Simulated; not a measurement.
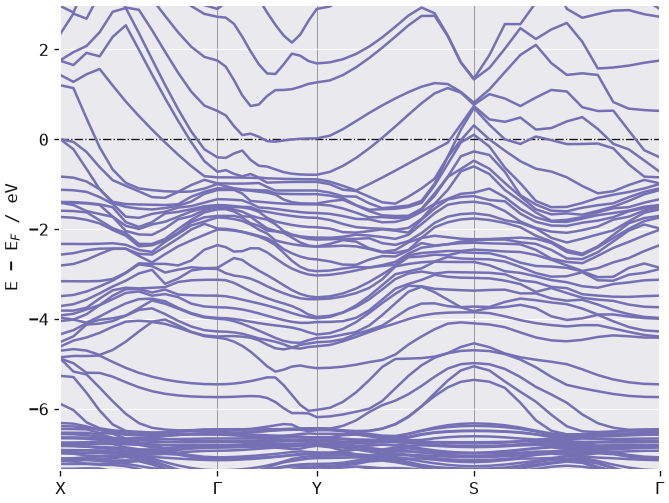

Band structure. Energies are counted from the Fermi level.

The input:

```
crystal:
  lattice:
    - [2.8773167709, 0.0, 0.0]
    - [0.0, 4.550477654, 0.0]
    - [0.0, 0.0, 23.9163985269]
  atoms:
    - { symbol: Zn, position: [0.5, 0.8711059379, 0.3095319545] }
    - { symbol: Pt, position: [0.0, 0.3681584861, 0.3177895729] }
    - { symbol: Zn, position: [0.5, 0.2973495144, 0.4075830226] }
    - { symbol: Pt, position: [0.0, 0.8015405175, 0.4069615275] }
    - { symbol: Zn, position: [0.5, 0.6994517471, 0.500000061] }
    - { symbol: Pt, position: [0.0, 0.1994517361, 0.4999999546] }
    - { symbol: Zn, position: [0.5, 0.1015533369, 0.5924168304] }
    - { symbol: Pt, position: [0.0, 0.5973624562, 0.5930386583] }
    - { symbol: Zn, position: [0.5, 0.5277961089, 0.6904683389] }
    - { symbol: Pt, position: [0.0, 1.0307436381, 0.6822100793] }
basis:
  ecutwfc: 420
kpoints:
  mp_grid: { grid: [12, 8, 1] }
  band_path:
    path: [[0.5, 0, 0], [0, 0, 0], [0, 0.5, 0], [0.5, 0.5, 0], [0, 0, 0]]
    npoints: 12
hamiltonian:
  xc: pbe
scf:
  occupations: { method: gaussian, width: 0.1 }
  n_extra_bands: 26
output:
  forces: true
  eigenvalues: true
  populations: true
  fatbands: true
  write_density: true
  write_potential: true
  elf: true
  volumetric_format: npy
efield:
  axis: 3
  dipole_correction: true
  ramp_width: 0.04
```

Command:
```bash
dft run input.yaml --threads 4 --pin off --max-ram 10240MiB --backend cpu --events-out ev --progress --plain --runs-dir out
```

Does this material conduct, going by its bands?

A metal: bands cross the Fermi level along this path.

Which levels at Γ lie nearest to the Fermi level?

At Γ the nearest levels lie 0.40 eV below and 0.63 eV above the Fermi level.

Spin-orbit coupling is left out, which matters for Pt.

Run time: the PBE single point behind this (10 atoms in its input) took 98 s (wall time) on 4 threads of Arm Neoverse V2, with a peak memory of 1.8 GiB. The host was shared with other jobs. The program was a development build.
